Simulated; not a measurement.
Crystal: GdNi, a calculation's input that goes back to an entry of the Crystallography Open Database (an earlier step may have relaxed or displaced it).

```cif
data_structure
_symmetry_space_group_name_H-M 'P 1'
_symmetry_Int_Tables_number 1
_cell_length_a 3.7640
_cell_length_b 10.3290
_cell_length_c 4.2420
_cell_angle_alpha 90.000
_cell_angle_beta 90.000
_cell_angle_gamma 90.000
_cell_volume 164.92
loop_
_atom_site_label
_atom_site_type_symbol
_atom_site_fract_x
_atom_site_fract_y
_atom_site_fract_z
_atom_site_occupancy
Gd1 Gd 0.50000 0.64020 0.25000 1
Gd2 Gd 0.00000 0.85980 0.75000 1
Ni1 Ni 0.50000 0.92950 0.25000 1
Ni2 Ni 0.00000 0.57050 0.75000 1
Gd3 Gd 0.00000 0.14020 0.25000 1
Gd4 Gd 0.50000 0.35980 0.75000 1
Ni3 Ni 0.00000 0.42950 0.25000 1
Ni4 Ni 0.50000 0.07050 0.75000 1
```

What does its first Brillouin zone look like, and which path through it is standard?

It has a base-centred orthorhombic lattice (oC; extended symbol oC1). The zone is a hexagonal prism in its combinatorial type: 8 faces (6 with 4 edges, 2 with 6 edges), 18 edges, 12 vertices. Path: Γ–Y–C₀ | Σ₀–Γ–Z–A₀ | E₀–T–Y | Γ–S–R–Z–T.

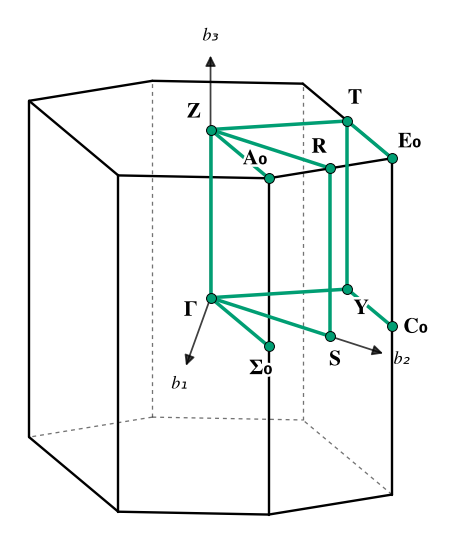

Labels and path follow the convention of Hinuma et al. (2017), as computed by seekpath; the arrows show the directions of the reciprocal primitive vectors b₁, b₂, b₃, in which coordinates are given; lengths include the factor 2π.

```json
{"point": "Γ", "k₁": "0", "k₂": "0", "k₃": "0", "length of k (1/Å)": "0.000"}
{"point": "Y", "k₁": "−1/2", "k₂": "1/2", "k₃": "0", "length of k (1/Å)": "0.608"}
{"point": "T", "k₁": "−1/2", "k₂": "1/2", "k₃": "1/2", "length of k (1/Å)": "0.958"}
{"point": "Z", "k₁": "0", "k₂": "0", "k₃": "1/2", "length of k (1/Å)": "0.741"}
{"point": "S", "k₁": "0", "k₂": "1/2", "k₃": "0", "length of k (1/Å)": "0.888"}
{"point": "R", "k₁": "0", "k₂": "1/2", "k₃": "1/2", "length of k (1/Å)": "1.157"}
{"point": "Σ₀", "k₁": "0.283", "k₂": "0.283", "k₃": "0", "length of k (1/Å)": "0.945"}
{"point": "C₀", "k₁": "−0.283", "k₂": "0.717", "k₃": "0", "length of k (1/Å)": "0.945"}
{"point": "A₀", "k₁": "0.283", "k₂": "0.283", "k₃": "1/2", "length of k (1/Å)": "1.201"}
{"point": "E₀", "k₁": "−0.283", "k₂": "0.717", "k₃": "1/2", "length of k (1/Å)": "1.201"}
```

The run behind this (4 atoms in its input) lasted 1.4 s of wall time on one thread (processor not recorded). The program was a development build.
